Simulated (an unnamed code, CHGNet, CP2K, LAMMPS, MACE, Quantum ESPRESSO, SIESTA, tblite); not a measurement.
# Quantum ESPRESSO on Na+ PF6- in dimethyl sulfoxide and ethylene carbonate at 300 K (96 atoms): settings against a plane-wave reference

Aim: run Na+ PF6- in dimethyl sulfoxide and ethylene carbonate at 300 K (96 atoms) in Quantum ESPRESSO and see how near its forces come to a plane-wave reference.

Calculated with Quantum ESPRESSO 7.5; the method is named at each step.

### 1. The structure

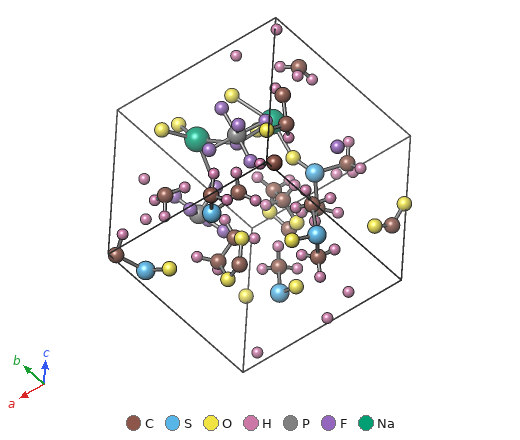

The starting structure, seen from a free direction (carbon brown, sulfur blue, oxygen yellow, hydrogen pink, phosphorus grey, fluorine purple, sodium teal). Bonds to atoms that aren't drawn are left out. Some periodic images of atoms are drawn too.

The cell holds 96 atoms: 19 C, 5 S, 14 O, 42 H, 2 P, 12 F and 2 Na. Cell: a = 10.520 Å, b = 10.520 Å, c = 10.520 Å, α = 90.0°, β = 90.0°, γ = 90.0°. 5 dimethyl sulfoxide, 3 ethylene carbonate, 2 Na+, 2 PF6- placed at random, at 1.41 g/cm³; overlaps pushed apart, then 10 ps at 550 K with stiff harmonic cages for PF6 and BF4 with UFF radii; Joung-Cheatham ions (J. Phys. Chem. B 112, 9020 (2008)); MMFF94 bonds, angles, torsions, charges and radii (Halgren, J. Comput. Chem. 17, 490 (1996)) in harmonic and 12-6 forms; charges of ions scaled by 0.8. Snapshot after 30 ps at 300 K and fixed volume.

The yardstick, on the same geometry:

```
method                                           : Kohn-Sham DFT, PBE, PAW, plane waves (unnamed code); cutoff 420 eV, Γ point, fermi-dirac smearing of 0.05 eV; PAW set soft_2
r.m.s. force component                           : 1.014 eV/Å
longest force                                    : 5.086 eV/Å
pressure                                         : 3.295 GPa
gap (highest filled to lowest empty level) : 4.07 eV
SCF cycles                                       : 10
time                                             : 11 s on 4 threads of Arm Neoverse V2, shared host
CPU time                                         : 39 s
```

### 2. PBE, sssp-1.3.0-efficiency, 60/480 Ry

Method: Kohn-Sham DFT, PBE, SSSP efficiency 1.3.0 pseudopotentials, plane waves.

pw.in

```
&control
  calculation = 'scf'
  pseudo_dir = './pseudo'
  outdir = './tmp'
  disk_io = 'none'
  tprnfor = .true.
  tstress = .true.
/
&system
  ibrav = 0
  nat = 96
  ntyp = 7
  ecutwfc = 60
  ecutrho = 480
  nosym = .true.
  occupations = 'smearing'
  smearing = 'fd'
  degauss = 0.003675
/
&electrons
  conv_thr = 4.8e-07
  electron_maxstep = 100
  mixing_beta = 0.4
  mixing_mode = 'plain'
  diagonalization = 'david'
/
ATOMIC_SPECIES
C 12.011 C.upf
S 32.060 S.upf
O 15.999 O.upf
H 1.008 H.upf
P 30.974 P.upf
F 18.998 F.upf
Na 22.990 Na.upf
CELL_PARAMETERS angstrom
10.52015 0.00000 0.00000
0.00000 10.52015 0.00000
0.00000 0.00000 10.52015
ATOMIC_POSITIONS crystal
C 0.69628 0.12049 0.44043
S 0.69819 0.10108 0.27442
C 0.72016 0.92598 0.29003
O 0.56883 0.12656 0.21494
H 0.63307 0.20178 0.47494
H 0.66107 0.02795 0.48058
H 0.79501 0.12840 0.48072
H 0.81044 0.90070 0.33386
H 0.75431 0.88425 0.19940
H 0.64336 0.87424 0.33758
C 0.36940 0.22763 0.54975
S 0.27961 0.35596 0.62988
C 0.16987 0.24964 0.71371
O 0.35876 0.43092 0.72417
H 0.36509 0.24205 0.44336
H 0.46533 0.23191 0.57965
H 0.31760 0.13478 0.55984
H 0.12547 0.29726 0.79507
H 0.21150 0.16144 0.75195
H 0.09489 0.23504 0.64330
C 0.31183 0.26158 0.14613
S 0.20185 0.39766 0.11662
C 0.20044 0.44622 0.28652
O 0.26959 0.49762 0.04005
H 0.26329 0.20054 0.21617
H 0.32990 0.21875 0.05411
H 0.39388 0.28896 0.18959
H 0.13981 0.38552 0.34168
H 0.15924 0.54280 0.27945
H 0.29843 0.45413 0.32189
C 0.08238 0.72684 0.93277
S 0.95779 0.77456 0.04433
C 0.99687 0.94797 0.03432
O 0.82926 0.74656 0.99720
H 0.17177 0.76368 0.96301
H 0.08652 0.62429 0.93382
H 0.06027 0.75521 0.83534
H 0.91120 0.00320 0.07821
H 0.00797 0.98052 0.93829
H 0.09287 0.94516 0.09034
C 0.39286 0.95436 0.05761
S 0.49775 0.82900 0.10256
C 0.38791 0.76753 0.22659
O 0.49846 0.73886 0.99284
H 0.34192 0.99972 0.13713
H 0.44480 0.02626 0.99981
H 0.31625 0.92252 0.00185
H 0.34135 0.84229 0.27246
H 0.43922 0.71498 0.29793
H 0.32471 0.71236 0.17567
O 0.10042 0.10291 0.35463
C 0.07372 0.01088 0.41751
O 0.00364 0.00856 0.52428
C 0.02699 0.88710 0.57298
C 0.06554 0.80846 0.46052
O 0.11190 0.89368 0.37829
[... 36 atom lines left out ...]
F 0.54598 0.82449 0.57691
F 0.40481 0.67896 0.52602
Na 0.38092 0.56940 0.87552
Na 0.70960 0.73817 0.82466
K_POINTS gamma
```

Run with:

```console
$ OMP_NUM_THREADS=1 mpirun -np 4 pw.x -in pw.in > output.txt
```

The log of the run:

```text
Program PWSCF
     gamma-point specific algorithms are used
     one sub-group per band group will be used
     scalapack distributed-memory algorithm (size of sub-group:  2*  2 procs)
     Parallelization info
     sticks:   dense  smooth     PW     G-vecs:    dense   smooth      PW
     Min        3773    1882    470               348743   123260   15386
     Max        3776    1884    472               348746   123266   15396
     Sum       15097    7533   1885              1394979   493047   61565
     bravais-lattice index     =            0
     lattice parameter (alat)  =      19.8802  a.u.
     unit-cell volume          =    7857.1021 (a.u.)^3
     number of atoms/cell      =           96
     number of atomic types    =            7
     number of electrons       =       344.00
     number of Kohn-Sham states=          206
     kinetic-energy cutoff     =      60.0000  Ry
     charge density cutoff     =     480.0000  Ry
     scf convergence threshold =      4.8E-07
     mixing beta               =       0.4000
     number of iterations used =            8  plain     mixing
     Exchange-correlation=  SLA  PW   PBX  PBC
                           (   1   4   3   4   0   0   0)
     crystal axes: (cart. coord. in units of alat)
               a(1) = (   1.000000   0.000000   0.000000 )
               a(2) = (   0.000000   1.000000   0.000000 )
               a(3) = (   0.000000   0.000000   1.000000 )
     reciprocal axes: (cart. coord. in units 2 pi/alat)
               b(1) = (  1.000000  0.000000  0.000000 )
               b(2) = (  0.000000  1.000000  0.000000 )
               b(3) = (  0.000000  0.000000  1.000000 )
     PseudoPot. # 1 for C :
     Pseudo is Projector augmented-wave + core cor, Zval =  4.0
     PseudoPot. # 2 for S :
     Pseudo is Ultrasoft + core correction, Zval =  6.0
     PseudoPot. # 3 for O :
     Pseudo is Projector augmented-wave + core cor, Zval =  6.0
     PseudoPot. # 4 for H :
     Pseudo is Ultrasoft, Zval =  1.0
     PseudoPot. # 5 for P :
     Pseudo is Ultrasoft + core correction, Zval =  5.0
     PseudoPot. # 6 for F :
     Pseudo is Ultrasoft, Zval =  7.0
     PseudoPot. # 7 for Na:
     Pseudo is Ultrasoft, Zval =  9.0
     atomic species   valence    mass     pseudopotential
     C                 4.00    12.01100     C ( 1.00)
     S                 6.00    32.06000     S ( 1.00)
     O                 6.00    15.99900     O ( 1.00)
     H                 1.00     1.00800     H ( 1.00)
     P                 5.00    30.97400     P ( 1.00)
     F                 7.00    18.99800     F ( 1.00)
     Na                9.00    22.99000     Na( 1.00)
     No symmetry found
   Cartesian axes
     number of k points=     1  Fermi-Dirac smearing, width (Ry)=  0.0037
                       cart. coord. in units 2pi/alat
        k(    1) = (   0.0000000   0.0000000   0.0000000), wk =   2.0000000
     Dense  grid:   697490 G-vectors     FFT dimensions: ( 144, 144, 144)
     Smooth grid:   246524 G-vectors     FFT dimensions: ( 100, 100, 100)
     Check: negative core charge=   -0.000001
     Initial potential from superposition of free atoms
     starting charge     343.9857, renormalised to     344.0000
     Starting wfcs are  260 randomized atomic wfcs
     Self-consistent Calculation
     iteration #  1     ecut=    60.00 Ry     beta= 0.40
     total energy              =   -1904.45947070 Ry
     estimated scf accuracy    <      12.17017815 Ry
     iteration #  2     ecut=    60.00 Ry     beta= 0.40
     total energy              =   -1906.54498816 Ry
     estimated scf accuracy    <       1.27317647 Ry
     iteration #  3     ecut=    60.00 Ry     beta= 0.40
     total energy              =   -1906.61673438 Ry
     estimated scf accuracy    <       0.34505447 Ry
     iteration #  4     ecut=    60.00 Ry     beta= 0.40
     total energy              =   -1906.62396797 Ry
     estimated scf accuracy    <       0.07778293 Ry
     iteration #  5     ecut=    60.00 Ry     beta= 0.40
     total energy              =   -1906.63052547 Ry
     estimated scf accuracy    <       0.00427899 Ry
     iteration #  6     ecut=    60.00 Ry     beta= 0.40
     total energy              =   -1906.63121312 Ry
     estimated scf accuracy    <       0.00062433 Ry
     iteration #  7     ecut=    60.00 Ry     beta= 0.40
     total energy              =   -1906.63132964 Ry
     estimated scf accuracy    <       0.00010744 Ry
     iteration #  8     ecut=    60.00 Ry     beta= 0.40
     total energy              =   -1906.63134984 Ry
     estimated scf accuracy    <       0.00001243 Ry
     iteration #  9     ecut=    60.00 Ry     beta= 0.40
     total energy              =   -1906.63135350 Ry
     estimated scf accuracy    <       0.00000229 Ry
     iteration # 10     ecut=    60.00 Ry     beta= 0.40
     End of self-consistent calculation
          k = 0.0000 0.0000 0.0000 ( 30783 PWs)   bands (ev):
   -49.8174 -48.9310 -25.9766 -25.7880 -24.5367 -24.3164 -24.0311 -23.9439
   -23.8323 -23.7649 -23.7472 -23.6941 -23.5053 -22.8632 -22.7883 -22.7050
   -22.6936 -21.8777 -21.7599 -21.7518 -21.5495 -21.4051 -21.1379 -21.0832
   -20.9257 -20.9066 -20.8943 -20.7495 -20.7491 -20.4889 -20.0365 -20.0157
   -19.7450 -19.7149 -14.2814 -14.2179 -14.1499 -14.0531 -14.0149 -13.9562
   -13.7810 -13.6939 -12.1141 -12.0956 -12.0329 -11.9637 -11.9530 -11.5225
   -11.4851 -11.3133 -10.3408 -10.2494 -10.0808  -9.9301  -9.7189  -9.5581
    -9.4947  -9.4459  -9.3730  -9.3193  -8.4089  -8.2260  -7.9784  -7.8110
    -7.5984  -7.5553  -7.5182  -7.4645  -7.4019  -7.3534  -7.3388  -7.2820
    -6.8858  -6.7804  -6.6200  -6.2943  -6.1603  -6.1065  -5.9757  -5.8865
    -5.8683  -5.8295  -5.8116  -5.7870  -5.7187  -5.6998  -5.6537  -5.6364
    -5.6014  -5.5590  -5.5193  -5.4962  -5.4857  -5.4676  -5.4512  -5.3936
[...]
-1.5533  -1.5347  -1.3214  -1.2782  -1.2404  -1.1673  -0.9081  -0.3607
    -0.1874  -0.0508   0.0405   0.1432   4.2095   4.5666   4.6897   4.7132
     4.8023   4.8926   4.9663   5.0120   5.0981   5.1898   5.2892   5.3873
     5.4265   5.4999   5.5594   5.7187   5.8684   5.8919   5.9498   6.0434
     6.1180   6.2184   6.2755   6.4394   6.4781   6.5339   6.7123   6.7589
     6.8042   6.9026   7.0872   7.1545   7.2574   7.3400
     the Fermi energy is     2.3877 ev
!    total energy              =   -1906.63135482 Ry
     estimated scf accuracy    <       0.00000030 Ry
     smearing contrib. (-TS)   =       0.00000000 Ry
     internal energy E=F+TS    =   -1906.63135482 Ry
     The total energy is F=E-TS. E is the sum of the following terms:
     one-electron contribution =   -1794.87341215 Ry
     hartree contribution      =    1023.78206762 Ry
     xc contribution           =    -416.00689063 Ry
     ewald contribution        =    -469.15780025 Ry
     one-center paw contrib.   =    -250.37531941 Ry
     convergence has been achieved in  10 iterations
     Forces acting on atoms (cartesian axes, Ry/au):
     atom    1 type  1   force =    -0.02892704   -0.00850077    0.09844975
     atom    2 type  2   force =     0.01720940   -0.03394228   -0.05108038
     atom    3 type  1   force =     0.05077607   -0.00961527   -0.04287033
     atom    4 type  3   force =     0.01441674   -0.00596683    0.02590990
     atom    5 type  4   force =     0.03858112   -0.03502067   -0.02696258
     atom    6 type  4   force =    -0.00666374    0.03653200   -0.00018773
     atom    7 type  4   force =    -0.02471558    0.01268766   -0.02509654
     atom    8 type  4   force =     0.01109204    0.02689995    0.05109721
     atom    9 type  4   force =    -0.05214038    0.01048951   -0.01347730
     atom   10 type  4   force =    -0.00527825    0.00903644   -0.00648683
     atom   11 type  1   force =    -0.07124271   -0.01827127   -0.06096056
     atom   12 type  2   force =    -0.02976211    0.01392539   -0.00183193
[...]
atom   92 type  6   force =     0.02996626   -0.02310869   -0.00041841
     atom   93 type  6   force =     0.04077723    0.02350284   -0.00178928
     atom   94 type  6   force =     0.00243464   -0.07658817   -0.01537478
     atom   95 type  7   force =     0.00932654    0.00535895    0.01401084
     atom   96 type  7   force =    -0.01944627   -0.03223950   -0.00437527
     Total force =     0.680976     Total SCF correction =     0.001185
     Computing stress (Cartesian axis) and pressure
          total   stress  (Ry/bohr**3)                   (kbar)     P=       35.72
   0.00021152   0.00005457   0.00005782           31.12        8.03        8.51
   0.00005457   0.00023176   0.00001920            8.03       34.09        2.82
   0.00005782   0.00001920   0.00028512            8.51        2.82       41.94
     Message from routine punch:
     Nothing written, as per user request (disk_io='none')
```

Banners, paths, timers and routine set-up lines are dropped from the logs unmarked, and long logs keep their key lines alone; longer cuts are marked.

Compared with the plane-wave run:

- r.m.s. force component: 1.032 eV/Å
- r.m.s. difference of force components: 60.64 meV/Å
- longest difference of force vectors: 318.1 meV/Å
- force difference over r.m.s. force: 5.98 %
- slope of forces against the reference's: 1.016
- correlation of force components: 0.9984
- gap (highest filled to lowest empty level): 4.066 eV
- gap difference: -0.0034 eV
- pressure: 3.572 GPa
- pressure difference: 0.277 GPa

Length of the force difference by element (eV/Å):

```
element  atoms   mean   most
      C     19  0.029  0.091
      F     12   0.27   0.32
      H     42  0.011  0.015
     Na      2  0.037  0.049
      O     14  0.069   0.15
      P      2  0.093   0.10
      S      5  0.045  0.055
```

Levels nearest the highest filled one (eV from it): -1.70, -1.68, -1.46, -1.42, -1.38, -1.31, -1.05, -0.50, -0.33, -0.19, -0.10, 0.00, 4.07, 4.42, 4.55, 4.57, 4.66, 4.75, 4.82, 4.87, 4.95, 5.05, 5.15, 5.24.

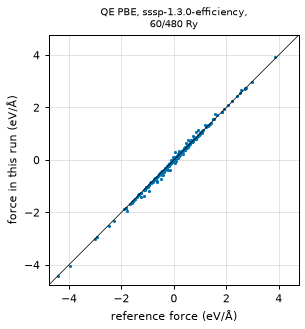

Force components against those of the reference; the line marks equality.

A closer look about P81, one of the 2 P atoms: 9 atoms, nearest first, numbered in the order of the input, with positions taken from that point.

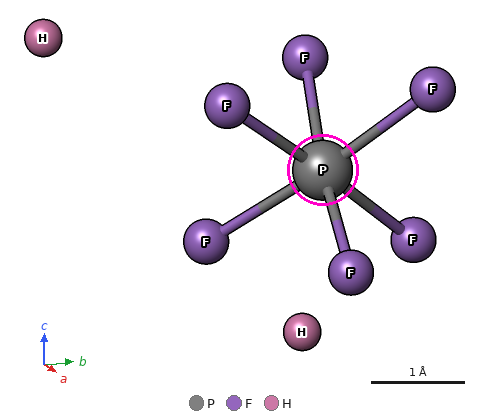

The atoms of the table, within 3.5 Å (arrows a, b, c point along x, y, z); some may hide others; the central atom is ringed.

```
atom      x      y      z  distance (Å)  bonds     Fx     Fy  Fz (eV/Å)
 P81   0.00   0.00   0.00          0.00      6  -0.07   0.23       0.36
 F86   0.45  -1.24   0.91          1.60      1   0.24  -1.18       0.90
 F87   1.37  -0.14  -0.82          1.60      1   0.31  -0.22      -1.42
 F84  -1.29   0.24   0.94          1.61      1  -1.37   0.20       0.62
 F85  -0.85  -1.04  -0.91          1.62      1  -0.11  -0.40      -0.81
 F82   0.80   0.99   1.01          1.62      1   0.32   1.34       0.34
 F83  -0.53   1.22  -0.99          1.66      1   0.47   0.11       0.21
 H77  -2.36   0.57  -2.38          3.40      1  -0.11   0.75       0.67
 H70  -2.37  -2.39   1.12          3.55      1  -0.15  -0.95       0.43
```

Forces lie 6.0 % from the reference's.

The difference per atom is largest on F (0.27 eV/Å on average, against 0.093 on P).

### 3. A run with a doubtful setting

Changes to pw.in since step 2:

```diff
@@ -12,4 +12,4 @@
   ntyp = 7
-  ecutwfc = 60
-  ecutrho = 480
+  ecutwfc = 8
+  ecutrho = 32
   nosym = .true.
@@ -21,3 +21,3 @@
   conv_thr = 4.8e-07
-  electron_maxstep = 100
+  electron_maxstep = 50
   mixing_beta = 0.4
```

The log of the run:

```text
[banner, memory and clock lines left out]
Program PWSCF
     gamma-point specific algorithms are used
     one sub-group per band group will be used
     bravais-lattice index     =            0
     lattice parameter (alat)  =      19.8802  a.u.
     unit-cell volume          =    7857.1021 (a.u.)^3
     number of atoms/cell      =           96
     number of atomic types    =            7
     number of electrons       =       344.00
[... lines left out ...]
     scf convergence threshold =      4.8E-07
[... lines left out ...]
     number of k points=     1  Fermi-Dirac smearing, width (Ry)=  0.0037
[... lines left out ...]
     total energy              =   -1691.42283474 Ry
[... lines left out ...]
     total energy              =   -1681.65128345 Ry
[... lines left out ...]
     total energy              =   -1713.64838165 Ry
[... lines left out ...]
     total energy              =   -1715.91289079 Ry
[... lines left out ...]
     total energy              =   -1715.91290566 Ry
[... lines left out ...]
   -32.8842 -31.5294 -31.2978 -31.2566 -31.0699 -30.9363 -30.5998 -30.4658
[...]
5.8299   5.8918   5.9322   6.1765   6.1874   6.3024   6.4093   6.5059
     6.5473   6.5695   6.6909   6.8390   6.9678   7.0219   7.1437   7.2533
     7.3558   7.3651   7.4228   7.5322   7.5822   7.6905
     the Fermi energy is     2.5324 ev
!    total energy              =   -1715.91290616 Ry
     estimated scf accuracy    <       0.00000022 Ry
     smearing contrib. (-TS)   =      -0.00000001 Ry
     internal energy E=F+TS    =   -1715.91290616 Ry
     The total energy is F=E-TS. E is the sum of the following terms:
     one-electron contribution =   -1398.43245671 Ry
     hartree contribution      =     768.65487042 Ry
     xc contribution           =    -367.51921824 Ry
     ewald contribution        =    -469.15780435 Ry
     one-center paw contrib.   =    -249.45829728 Ry
     convergence has been achieved in  13 iterations
     negative rho (up, down):  1.393E-02 0.000E+00
     Forces acting on atoms (cartesian axes, Ry/au):
     atom    1 type  1   force =     0.01444387    0.04194759    0.13532523
     atom    2 type  2   force =     0.27414431   -0.01867417   -0.08376102
     atom    3 type  1   force =     0.01583834   -0.03638671   -0.03330527
[...]
atom   95 type  7   force =     0.01020482    0.01045147    0.00838548
     atom   96 type  7   force =    -0.05667595   -0.02805335    0.01296279
     Total force =     2.958138     Total SCF correction =     0.001160
     Computing stress (Cartesian axis) and pressure
     negative rho (up, down):  1.393E-02 0.000E+00
          total   stress  (Ry/bohr**3)                   (kbar)     P=    -3446.18
  -0.02360298  -0.00012100   0.00045215        -3472.12      -17.80       66.51
  -0.00012100  -0.02335330   0.00016301          -17.80    -3435.39       23.98
   0.00045215   0.00016301  -0.02332361           66.51       23.98    -3431.02
     Message from routine punch:
     Nothing written, as per user request (disk_io='none')
```

Hardware: 4 MPI ranks.

The run converged all the same. The fault in the input: a cutoff far too low (cutoff 8 Ry).

Against the reference:

- r.m.s. difference of force components: 4233 meV/Å
- longest difference of force vectors: 26070 meV/Å
- force difference over r.m.s. force: 417.5 %
- slope of forces against the reference's: 1.554
- correlation of force components: 0.3515
- energy less the same-level run's: 27030 meV/atom
- r.m.s. force difference from the same-level run: 4209 meV/Å

### 4. Summary of results

- force difference from the reference: QE PBE, sssp-1.3.0-efficiency, 60/480 Ry, 6.0 %

PBE on plane waves or a grid with other potentials, cutoffs or grids differs from the reference by 6.0 % (QE PBE, sssp-1.3.0-efficiency, 60/480 Ry) of the r.m.s. force; this holds the reference's own error, so differences of a few per cent don't tell which side is nearer the exact PBE result (QE's 60 Ry are 816 eV, against the reference's 420 eV). PBE gaps agree with the reference's 4.07 eV within 0.004 eV. The network of contacts between molecules at the start is that of the classical potential that made the cell, and needn't be the one that DFT or experiment would give. The reference's PBE has no dispersion term, which matters for the binding between molecules or layers. The density was typed from a rule of thumb and may lie off the real one at this temperature. The electronic-structure runs sample only Γ, in a cell whose shortest periodic width is 11 Å.

[Also dropped from logs without a mark: logging warnings of Python, and SIESTA's first energy breakdown and zero terms.]

[Logs are printed without paths, hosts, clocks, repeated set-up lines and the standing remarks that a program may print on its own settings, such as how far it seeks lower states.]

[Hosts, paths, dates, database ids (printed as entryN), source tags and the programs' standing remarks are cut or masked in the printed files.]

[The MMFF94 radii named for the starting cell were scaled by 0.96; in molecules described by MMFF94, hydrogen bound to N, O or S took a small fixed 12-6 site in their place.]
